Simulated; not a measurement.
# BaTiO3: normal modes, part 2 of 3

Aim: for BaTiO3, relax the cell and compute the harmonic modes.

DFT r2SCAN+U, scalar-relativistic, plane waves, PAW. The steps go on from the part before.

**3. The relaxation**

Contents of input.yaml:

```yaml
crystal:
  lattice:
    - [2.8276681575, 1.6325549719, 2.317731608]
    - [-2.8276681575, 1.6325549719, 2.317731608]
    - [0.0, -3.2651099438, 2.317731608]
  atoms:
    - { symbol: Ba, position: [0.0, 0.0, 0.0] }
    - { symbol: Ti, position: [0.514, 0.514, 0.514] }
    - { symbol: O, position: [0.4916, 0.4916, 0.9815] }
    - { symbol: O, position: [0.4916, 0.9815, 0.4916] }
    - { symbol: O, position: [0.9815, 0.4916, 0.4916] }
basis:
  ecutwfc: 500
kpoints:
  mp_grid: { grid: [6, 6, 6] }
hamiltonian:
  xc: r2scan
  hubbard: { sites: [{ species: Ti, l: d, u_eff: 4.0 }] }
scf:
  occupations: { method: gaussian, width: 0.02 }
output:
  forces: true
  stress: true
  eigenvalues: true
relax:
  adjacent_minimum: "off"
  f_tol: 0.005
  max_steps: 80
  cell: { stress_tol: 0.05 }
```

The run is started by

```bash
> dft run input.yaml --threads 2 --pin off --max-ram 5120MiB --backend cpu --events-out ev --progress --plain --runs-dir out
```

Output:

```text
Warning: RAYON_NUM_THREADS=2 ignored (pool sized by the plan → 2); use --threads N
Ba: projections on atomic orbitals take those of the free atom [Kr 4d10] 5s2 5p6 6s2, of charge +0.00 (hamiltonian.pseudopotentials.projection_atoms); the dataset's partial waves leave at most 9.7e-6 of an orbital's norm unspanned inside its sphere
Ti: projections on atomic orbitals take those of the free atom [Ne] 3s2 3p6 3d2 4s2, of charge +0.00 (hamiltonian.pseudopotentials.projection_atoms); the dataset's partial waves leave at most 4.1e-7 of an orbital's norm unspanned inside its sphere
O: projections on atomic orbitals take those of the free atom [He] 2s2 2p4, of charge +0.00 (hamiltonian.pseudopotentials.projection_atoms); the dataset's partial waves leave at most 1.9e-8 of an orbital's norm unspanned inside its sphere
Engine: dft, x86_64-unknown-linux-gnu
Pseudopotentials: kind: paw
Pseudopotential: Ba, paw, valence charge 10, recommended cutoff 500 eV (meta_gga), Ba.paw
Pseudopotential: Ti, paw, valence charge 12, recommended cutoff 500 eV (meta_gga), Ti.paw
Pseudopotential: O, paw, valence charge 6, recommended cutoff 500 eV (meta_gga), O.paw
Functional definition: r2SCAN
  parameter k0 = 0.174
  parameter k1 = 0.065
  parameter a1 = 4.9479
  exchange = r2scan_x(k0 = k0, k1 = k1, a1 = a1)
  correlation = r2scan_c
Crystal: 5 atoms, lattice volume = 64.196 Å³
Basis set: ecut = 500 eV, 1647 PW (Γ), exchange–correlation on 120×120×120 points (64 copies of the dense FFT grid, shifted against one another)
Bands: 25, of which v1, the nominal top of the filled ones, is band 20 counted from 1 (19 counted from 0)
Symmetry: 6 space group operations
Space group: R3m (ITA 160), of the structure as read, at distance tolerance 4.0e-5 Å
k-points: 32 of 216 (time reversal used)
Non-local potential: Ba, projectors of the file, l = 0: 3, l = 1: 2, l = 2: 2, l = 3: 2
Non-local potential: Ti, projectors of the file, l = 0: 3, l = 1: 2, l = 2: 3, l = 3: 1
Non-local potential: O, projectors of the file, l = 0: 2, l = 1: 2, l = 2: 1
PAW form: soft (Blöchl's): semilocal exchange-correlation on the pseudo side does not see the compensation charge
PAW frozen core: Ba, regenerated for the run's functional (the file was generated under x = pbe(κ = 0.804, μ = 0.2195149727645171), c = pbe(β = 0.06672455060314922))
PAW frozen core: Ti, regenerated for the run's functional (the file was generated under x = pbe(κ = 0.804, μ = 0.2195149727645171), c = pbe(β = 0.06672455060314922))
PAW frozen core: O, regenerated for the run's functional (the file was generated under x = pbe(κ = 0.804, μ = 0.2195149727645171), c = pbe(β = 0.06672455060314922))
PAW one-centre angular grid: Ba, 302 points (default); XC on 160 Gauss nodes
PAW one-centre angular grid: Ti, 590 points (default); XC on 160 Gauss nodes
PAW one-centre angular grid: O, 302 points (default); XC on 160 Gauss nodes
Initial density: superposition of atomic densities (chi_scale 0.1, normalization cell, long waves kept (reshape's long-wave potential 0.00 eV rms))
Initial wavefunctions: pseudopotential atomic-orbital guess
Functional: x = r2scan, c = r2scan; τ floored in thin density (d = 2e-4 eV/Å³)
SCF iter   1: F=—  HF=-10180.695396 eV  |F-HF|=—  |Δ(HF+E_count)|=         —  Δρ=6.68e-2  dr2=3.87e0  dr2_τ=3.73e-1  ethr=3.10e-3  ⟨swp⟩=7.5  Hψ=4362  notcnv=0
preconditioner: auto → Resta (q_TF=auto, 2.521 Å⁻¹)  ε∞=4.7  [insulator: Δε(μ)=4.521 eV  Ē_g=13.280 eV  σ=0.020 eV  W_gap=1.00  n_scr=18 (ndim 8)  ℏωp=25.4 eV  f_vac=0.000  D(μ)=0.00/eV (n_scr^D=0)  ε∞_Penn≈4.7]
SCF iter   2: F=—  HF=-10180.396655 eV  |F-HF|=—  |Δ(HF+E_count)|=   2.99e-1  Δρ=3.42e-2  dr2=5.80e-1  dr2_τ=9.49e-2  ethr=3.10e-3  ⟨swp⟩=3.0  Hψ=1949  notcnv=0  defer=32
SCF iter   3: F=—  HF=-10180.408901 eV  |F-HF|=—  |Δ(HF+E_count)|=   1.22e-2  Δρ=1.40e-2  dr2=1.35e-1  dr2_τ=1.14e-2  ethr=1.45e-3  ⟨swp⟩=2.4  Hψ=1252  notcnv=0  defer=32
SCF iter   4: F=—  HF=-10180.418361 eV  |F-HF|=—  |Δ(HF+E_count)|=   9.46e-3  Δρ=5.74e-3  dr2=1.76e-2  dr2_τ=2.67e-3  ethr=3.38e-4  ⟨swp⟩=2.5  Hψ=1421  notcnv=0  defer=32
SCF iter   5: F=—  HF=-10180.417956 eV  |F-HF|=—  |Δ(HF+E_count)|=   4.05e-4  Δρ=1.66e-3  dr2=1.65e-3  dr2_τ=1.50e-4  ethr=4.40e-5  ⟨swp⟩=2.9  Hψ=1532  notcnv=0  defer=32
SCF iter   6: F=—  HF=-10180.417950 eV  |F-HF|=—  |Δ(HF+E_count)|=   6.14e-6  Δρ=3.27e-4  dr2=7.72e-5  dr2_τ=5.30e-6  ethr=4.13e-6  ⟨swp⟩=2.3  Hψ=1289  notcnv=0  defer=32
SCF iter   7: F=—  HF=-10180.417954 eV  |F-HF|=—  |Δ(HF+E_count)|=   3.98e-6  Δρ=6.55e-5  dr2=2.16e-6  dr2_τ=1.45e-7  ethr=1.93e-7  ⟨swp⟩=2.6  Hψ=1302  notcnv=0  defer=32
SCF iter   8: F=-10180.417955 eV  HF=-10180.417955 eV  |F-HF|=2.08e-8  |Δ(HF+E_count)|=   1.17e-6  Δρ=8.24e-6  dr2=2.57e-8  dr2_τ=3.58e-9  ethr=2.50e-10  ⟨swp⟩=10.1  Hψ=4800  notcnv=0
SCF 1 converged in 8 iterations: F = -10180.417955 eV  dr2 = 2.57e-8
relax step   1: F+E_penalty+E_count = -10180.41795494 eV  Δ(F+E_penalty+E_count) = +0.000e0 eV  max|allowed force component| = 4.951e-1 eV/Å  Δτ_max = 0.0000 Å  P = +3.368 GPa  Ω = 64.196 Å³  (8 SCF iters, dr2 threshold 1.00e-7 eV, accepted)
Crystal: 5 atoms, lattice volume = 65.491 Å³
Basis set: ecut = 500 eV, 1689 PW (Γ), exchange–correlation on 120×120×120 points (64 copies of the dense FFT grid, shifted against one another)
Initial density: handed on by an earlier stage of this run
Initial wavefunctions: those handed on with the density
iter 1 solved again at ethr=3.57e-5 eV; its pass at ethr=3.10e-3 eV (dr2=1.43e-2 eV) is discarded
SCF iter   1: F=—  HF=-10180.387883 eV  |F-HF|=—  |Δ(HF+E_count)|=         —  Δρ=4.03e-3  dr2=1.44e-2  dr2_τ=6.19e-2  ethr=3.57e-5  ⟨swp⟩=1.3  Hψ=4310  notcnv=0
preconditioner: auto → Resta (q_TF=auto, 2.513 Å⁻¹)  ε∞=5.1  [insulator: Δε(μ)=3.118 eV  Ē_g=12.760 eV  σ=0.020 eV  W_gap=1.00  n_scr=18 (ndim 8)  ℏωp=26.0 eV  f_vac=0.000  D(μ)=0.00/eV (n_scr^D=0)  ε∞_Penn≈5.1]
SCF iter   2: F=—  HF=-10180.424534 eV  |F-HF|=—  |Δ(HF+E_count)|=   3.67e-2  Δρ=2.02e-3  dr2=3.96e-3  dr2_τ=1.62e-4  ethr=3.57e-5  ⟨swp⟩=2.0  Hψ=1472  notcnv=0
SCF iter   3: F=—  HF=-10180.423713 eV  |F-HF|=—  |Δ(HF+E_count)|=   8.21e-4  Δρ=8.68e-4  dr2=5.34e-4  dr2_τ=7.38e-5  ethr=9.90e-6  ⟨swp⟩=2.0  Hψ=1344  notcnv=0
SCF iter   4: F=—  HF=-10180.423687 eV  |F-HF|=—  |Δ(HF+E_count)|=   2.59e-5  Δρ=3.62e-4  dr2=8.18e-5  dr2_τ=6.95e-6  ethr=1.33e-6  ⟨swp⟩=2.0  Hψ=1248  notcnv=0
SCF iter   5: F=—  HF=-10180.423707 eV  |F-HF|=—  |Δ(HF+E_count)|=   1.98e-5  Δρ=1.37e-4  dr2=9.72e-6  dr2_τ=1.34e-6  ethr=2.04e-7  ⟨swp⟩=2.0  Hψ=1191  notcnv=0
SCF iter   6: F=—  HF=-10180.423708 eV  |F-HF|=—  |Δ(HF+E_count)|=   7.60e-7  Δρ=3.29e-5  dr2=5.75e-7  dr2_τ=3.33e-8  ethr=2.43e-8  ⟨swp⟩=2.7  Hψ=1292  notcnv=0
SCF iter   7: F=-10180.423708 eV  HF=-10180.423708 eV  |F-HF|=4.37e-11  |Δ(HF+E_count)|=   1.39e-7  Δρ=7.06e-6  dr2=1.99e-8  dr2_τ=2.12e-9  ethr=1.25e-9  ⟨swp⟩=5.0  Hψ=3618  notcnv=0
SCF 2 converged in 7 iterations: F = -10180.423708 eV  dr2 = 1.99e-8
relax step   2: F+E_penalty+E_count = -10180.42370803 eV  Δ(F+E_penalty+E_count) = -5.753e-3 eV  max|allowed force component| = 3.038e-1 eV/Å  Δτ_max = 0.0528 Å  P = -0.079 GPa  Ω = 65.491 Å³  energy of the carried Pulay correction = -5.514e-4 eV  (7 SCF iters, dr2 threshold 5.00e-7 eV, accepted)
Crystal: 5 atoms, lattice volume = 65.306 Å³
Basis set: ecut = 500 eV, 1671 PW (Γ), exchange–correlation on 120×120×120 points (64 copies of the dense FFT grid, shifted against one another)
iter 1 solved again at ethr=1.05e-5 eV; its pass at ethr=3.10e-3 eV (dr2=4.19e-3 eV) is discarded
SCF iter   1: F=—  HF=-10180.424442 eV  |F-HF|=—  |Δ(HF+E_count)|=         —  Δρ=2.33e-3  dr2=4.18e-3  dr2_τ=2.91e-2  ethr=1.05e-5  ⟨swp⟩=2.0  Hψ=3802  notcnv=0
preconditioner: auto → Resta (q_TF=auto, 2.514 Å⁻¹)  ε∞=5.1  [insulator: Δε(μ)=3.155 eV  Ē_g=12.789 eV  σ=0.020 eV  W_gap=1.00  n_scr=18 (ndim 8)  ℏωp=26.0 eV  f_vac=0.000  D(μ)=0.00/eV (n_scr^D=0)  ε∞_Penn≈5.1]
SCF iter   2: F=—  HF=-10180.432833 eV  |F-HF|=—  |Δ(HF+E_count)|=   8.39e-3  Δρ=1.27e-3  dr2=1.28e-3  dr2_τ=5.72e-5  ethr=1.04e-5  ⟨swp⟩=2.0  Hψ=1533  notcnv=0
SCF iter   3: F=—  HF=-10180.432560 eV  |F-HF|=—  |Δ(HF+E_count)|=   2.72e-4  Δρ=2.42e-4  dr2=3.79e-5  dr2_τ=6.13e-6  ethr=3.21e-6  ⟨swp⟩=2.0  Hψ=1178  notcnv=0
SCF iter   4: F=—  HF=-10180.432590 eV  |F-HF|=—  |Δ(HF+E_count)|=   2.98e-5  Δρ=1.15e-4  dr2=7.43e-6  dr2_τ=9.02e-7  ethr=9.47e-8  ⟨swp⟩=2.0  Hψ=1303  notcnv=0
SCF iter   5: F=—  HF=-10180.432592 eV  |F-HF|=—  |Δ(HF+E_count)|=   1.83e-6  Δρ=8.27e-5  dr2=4.09e-6  dr2_τ=4.81e-7  ethr=1.86e-8  ⟨swp⟩=2.0  Hψ=1408  notcnv=0
SCF iter   6: F=-10180.432592 eV  HF=-10180.432592 eV  |F-HF|=1.56e-7  |Δ(HF+E_count)|=   3.28e-7  Δρ=2.28e-5  dr2=3.06e-7  dr2_τ=1.42e-8  ethr=1.25e-9  ⟨swp⟩=3.0  Hψ=3069  notcnv=0
SCF 3 converged in 6 iterations: F = -10180.432592 eV  dr2 = 3.06e-7
relax step   3: F+E_penalty+E_count = -10180.43259156 eV  Δ(F+E_penalty+E_count) = -8.884e-3 eV  max|allowed force component| = 2.181e-1 eV/Å  Δτ_max = 0.0320 Å  P = +0.076 GPa  Ω = 65.306 Å³  energy of the carried Pulay correction = -4.734e-4 eV  (6 SCF iters, dr2 threshold 5.00e-7 eV, accepted)
[... 10 lines left out ...]
relax step   4: F+E_penalty+E_count = -10180.43621636 eV  Δ(F+E_penalty+E_count) = -3.625e-3 eV  max|allowed force component| = 6.620e-2 eV/Å  Δτ_max = 0.0182 Å  P = -0.375 GPa  Ω = 65.153 Å³  energy of the carried Pulay correction = -4.086e-4 eV  (6 SCF iters, dr2 threshold 5.00e-7 eV, accepted)
[... 10 lines left out ...]
relax step   5: F+E_penalty+E_count = -10180.43894754 eV  Δ(F+E_penalty+E_count) = -2.731e-3 eV  max|allowed force component| = 5.009e-2 eV/Å  Δτ_max = 0.0092 Å  P = -0.140 GPa  Ω = 64.920 Å³  energy of the carried Pulay correction = -3.093e-4 eV  (6 SCF iters, dr2 threshold 5.00e-7 eV, accepted)
[... 9 lines left out ...]
relax step   6: F+E_penalty+E_count = -10180.43965968 eV  Δ(F+E_penalty+E_count) = -7.121e-4 eV  max|allowed force component| = 1.447e-2 eV/Å  Δτ_max = 0.0101 Å  P = +0.054 GPa  Ω = 64.724 Å³  energy of the carried Pulay correction = -2.260e-4 eV  (5 SCF iters, dr2 threshold 5.00e-7 eV, accepted)
[... 10 lines left out ...]
relax step   7: F+E_penalty+E_count = -10180.43970361 eV  Δ(F+E_penalty+E_count) = -4.392e-5 eV  max|allowed force component| = 3.326e-4 eV/Å  Δτ_max = 0.0031 Å  P = -0.007 GPa  Ω = 64.707 Å³  energy of the carried Pulay correction = -2.188e-4 eV  (6 SCF iters, dr2 threshold 2.64e-8 eV, accepted)
Initial wavefunctions: pseudopotential atomic-orbital guess (no wavefunctions were taken with the density)
iter 1 solved again at ethr=3.92e-8 eV; its pass at ethr=3.10e-3 eV (dr2=1.57e-5 eV) is discarded
SCF iter   1: F=—  HF=-10180.439897 eV  |F-HF|=—  |Δ(HF+E_count)|=         —  Δρ=7.27e-5  dr2=8.21e-8  dr2_τ=1.52e-7  ethr=3.92e-8  ⟨swp⟩=3.0  Hψ=6101  notcnv=0
preconditioner: auto → Resta (q_TF=auto, 2.518 Å⁻¹)  ε∞=5.2  [insulator: Δε(μ)=2.893 eV  Ē_g=12.676 eV  σ=0.020 eV  W_gap=1.00  n_scr=18 (ndim 8)  ℏωp=26.1 eV  f_vac=0.000  D(μ)=0.00/eV (n_scr^D=0)  ε∞_Penn≈5.2]
SCF iter   2: F=—  HF=-10180.439907 eV  |F-HF|=—  |Δ(HF+E_count)|=   9.25e-6  Δρ=3.68e-5  dr2=2.16e-8  dr2_τ=4.58e-7  ethr=2.05e-10  ⟨swp⟩=2.0  Hψ=1436  notcnv=0
SCF iter   3: F=—  HF=-10180.439910 eV  |F-HF|=—  |Δ(HF+E_count)|=   3.42e-6  Δρ=2.04e-6  dr2=1.66e-9  dr2_τ=5.26e-10  ethr=5.39e-11  ⟨swp⟩=2.0  Hψ=1312  notcnv=0
SCF iter   4: F=—  HF=-10180.439910 eV  |F-HF|=—  |Δ(HF+E_count)|=   1.47e-9  Δρ=4.93e-7  dr2=9.58e-11  dr2_τ=1.96e-11  ethr=4.15e-12  ⟨swp⟩=2.0  Hψ=1227  notcnv=0
SCF iter   5: F=-10180.439910 eV  HF=-10180.439910 eV  |F-HF|=1.64e-11  |Δ(HF+E_count)|=  5.64e-11  Δρ=2.13e-7  dr2=1.32e-11  dr2_τ=3.96e-12  ethr=1.00e-12  ⟨swp⟩=4.0  Hψ=2819  notcnv=0
SCF 8 converged in 5 iterations: F = -10180.439910 eV  dr2 = 1.32e-11
relax step   8: F+E_penalty+E_count = -10180.43991016 eV  Δ(F+E_penalty+E_count) = -2.066e-4 eV  max|allowed force component| = 3.362e-4 eV/Å  Δτ_max = 0.0000 Å  P = -0.014 GPa  Ω = 64.707 Å³  stress off target by 1.73e-2 GPa  SCF on the basis re-selected at this cell (its energy is not comparable with the rows above)  (5 SCF iters)
basis re-selected at this cell: Δ(F+E_penalty+E_count) = -2.066e-4 eV, ΔP = -0.007 GPa vs the last step (what re-selecting the basis moved, of the pressure what is left beyond the Pulay correction that the steps carried, after the strain that the cell walked since its last selection, with what the two solves' SCF thresholds leave and, on support functions, any second-order correction that the steps lacked; it is no measure of the basis error at this ecutwfc). This SCF's stress stands 1.73e-2 GPa from its target on what of the cell is left free (relax.cell.stress_tol is 5.00e-2 GPa) and its largest allowed force component is 3.36e-4 eV/Å (relax.f_tol is 5.00e-3 eV/Å): within both
SCF converged after 5 iterations
Free energy (F): -10180.439910 eV
Harris-Foulkes:  -10180.439910 eV  (|F-HF|=1.64e-11)
Internal energy: -10180.439910 eV  (E = F + TS)
E sigma→0 (E₀):  -10180.439910 eV
Fermi energy:    11.458492 eV
--- Per-component energies (eV) ---
  E_band       = -181.295925
  E_kinetic    = 973.217921
  E_local      = -2106.154112  (includes V_loc(G=0)·N_el)
  E_nonlocal   = 197.977130
  E_hartree    = 819.362116
  E_xc         = -475.634473
  E_vxc        = -604.608628  (∫ρ·V_xc dr)
  E_hubbard    = 3.262632  (on-site DFT+U / exact-exchange correction)
  E_vhub       = 2.304888  (the Hubbard potential's part of the band-sum identity)
  E_paw        = -6784.169018  (= ΣΔE_a)
  E_vpaw       = -319.510905  (= ΣTr[D̂ρ^β])
  E_aug_tail   = 0.003145  (compensation charges beyond the density's cutoff)
  E_vtau       = 36.750386  (kinetic-family band-sum trace: ∫τ·v_τ [+ j·A + Jᵃ·Aᵃ] dr)
  E_ewald      = -2808.026386
  E_core_change = -0.278864  (= ΣΔE_core)
  E_smearing   = -0.000000  (= −TS)
  E_closure    = -0.000000  (closes the sum)
  Σ components = -10180.439910   (vs F -10180.439910, Δ=0.00e0)
--- Forces (eV/Å), atoms counted from 1 ---
  atom   1  Ba     0.00000000     0.00000000     0.00031452
  atom   2  Ti     0.00000000    -0.00000000     0.00024197
  atom   3  O     -0.00000000     0.00018824    -0.00022169
  atom   4  O      0.00016302    -0.00009412    -0.00022169
  atom   5  O     -0.00016302    -0.00009412    -0.00022169
  max |Σ_I F_I| component: 1.09e-4 eV/Å
--- Stress (GPa, compression-positive) ---
       -0.012316       0.000000      -0.000000
       -0.000000      -0.012316       0.000000
       -0.000000       0.000000      -0.017270
  P = ⅓ Tr σ = -0.0140 GPa (-0.140 kbar)
--- Band table (eV; the first three rows and the last of 32) ---
  k-point 0: bands = ["-49.8518", "-24.9551", "-24.9501", "-24.9501", "-15.3567", "-7.8239", "-7.0837", "-7.0837", "-0.1378", "-0.1375", "-0.1375", "7.5863", "7.5863", "7.5903", "8.7918", "8.7918", "8.8806", "9.7100", "9.7389", "9.7389", "12.9052", "12.9052", "12.9634", "14.2295", "14.2295"]
  k-point 1: bands = ["-49.8516", "-24.9638", "-24.9525", "-24.9497", "-15.3258", "-7.8374", "-7.0773", "-7.0722", "-0.0927", "-0.0924", "-0.0408", "7.1455", "7.5214", "7.5292", "8.5536", "8.5852", "8.7222", "9.1854", "9.5902", "9.6160", "12.9407", "13.2453", "13.2703", "14.2399", "14.9065"]
  k-point 2: bands = ["-49.8508", "-24.9867", "-24.9519", "-24.9488", "-15.2626", "-7.9325", "-7.0644", "-6.9695", "0.0005", "0.0024", "0.1503", "6.3194", "7.3167", "7.3255", "8.2281", "8.2583", "8.4532", "8.5471", "9.3069", "9.3152", "12.9912", "13.9021", "13.9330", "14.2553", "15.8213"]
  k-point 31: bands = ["-49.8495", "-24.9966", "-24.9918", "-24.9918", "-15.0827", "-6.9645", "-6.9602", "-6.9602", "-0.7885", "-0.7885", "-0.7856", "5.3697", "6.1666", "6.1666", "7.7885", "7.7885", "7.8013", "10.0040", "10.0040", "10.0119", "14.7532", "14.8071", "14.8071", "17.2745", "17.2745"]
Occupation matrices written to <dir>
--- Relaxed structure (7 steps of the walk, 7 accepted, 1 SCFs on fresh bases) ---
  F+E_penalty+E_count = -10180.43991016 eV   max|allowed force component| = 3.362e-4 eV/Å   (the final SCF, on the basis selected at the relaxed cell)
  cell:  # Å, volume = 64.7071 Å³
    - [2.836897487418079, 1.6378835280242008, 2.3209936157759268]
    - [-2.836897487418079, 1.6378835280242008, 2.3209936157759268]
    - [1.5926585813081092e-18, -3.2757670560484016, 2.3209936157759268]
  atoms:
    - { symbol: Ba, position: [-3.43103206605106e-5, -3.431032066051046e-5, -3.431032066051063e-5] }
    - { symbol: Ti, position: [0.5077048750457729, 0.5077048750457729, 0.5077048750457729] }
    - { symbol: O, position: [0.4922539384612041, 0.4922539384612041, 0.9865215583524795] }
    - { symbol: O, position: [0.4922539384612042, 0.9865215583524796, 0.4922539384612042] }
    - { symbol: O, position: [0.9865215583524796, 0.4922539384612042, 0.4922539384612042] }
```

Run time: 60 s. Hardware: 2 threads of Intel Xeon Platinum 8488C (Sapphire Rapids), shared host; peak memory 0.56 GiB.

The steps of the relaxation:

```csv
step,E - E(step 1) (eV/cell),largest force component (eV/Å),pressure (GPa),volume (Å³)
1,0.0000,0.4951,3.37,64.20
2,-0.0058,0.3038,-0.08,65.49
3,-0.0146,0.2181,0.08,65.31
4,-0.0183,0.0662,-0.38,65.15
5,-0.0210,0.0501,-0.14,64.92
6,-0.0217,0.0145,0.05,64.72
7,-0.0217,0.0003,-0.01,64.71
8,-0.0220,0.0003,-0.01,64.71
```

Step 1 is the start. Step 8 repeats the geometry before it on a plane-wave basis chosen anew for that cell, so its energy need not be comparable with the rows above.

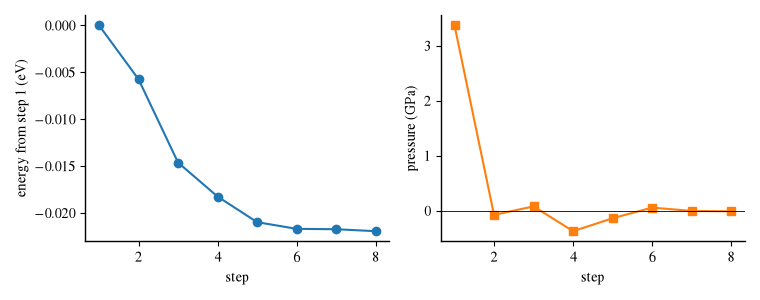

Energy and pressure along the relaxation.

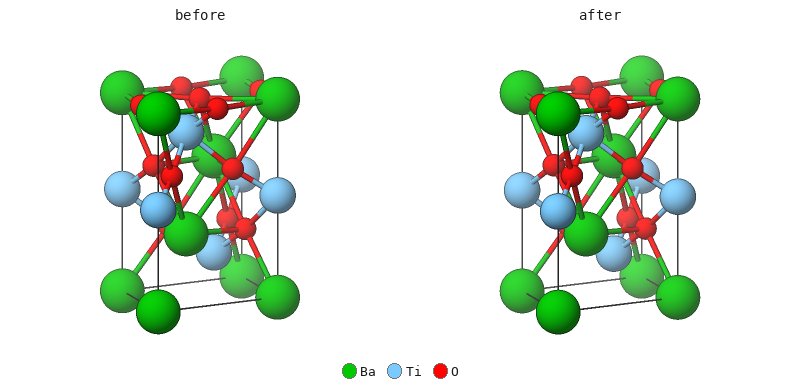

The structure before (left) and after (right) the relaxation, drawn at the same scale. The change is too small to see at this scale.

Lengths and angles in the start's conventional setting:

|  | before | after | change |
| --- | --- | --- | --- |
| a (Å) | 5.655 | 5.674 | +0.3 % |
| b (Å) | 5.655 | 5.674 | +0.3 % |
| c (Å) | 6.953 | 6.963 | +0.1 % |
| volume (Å³/atom) | 12.84 | 12.94 | +0.8 % |
| shortest distance (Å) | 1.876 | 1.924 | +2.6 % |
| space group (0.01 Å) | R3m | R3m | same |

The run keeps the 6 symmetry operations of the start, so it could not have lowered the symmetry.

[end of part 2 of 3]
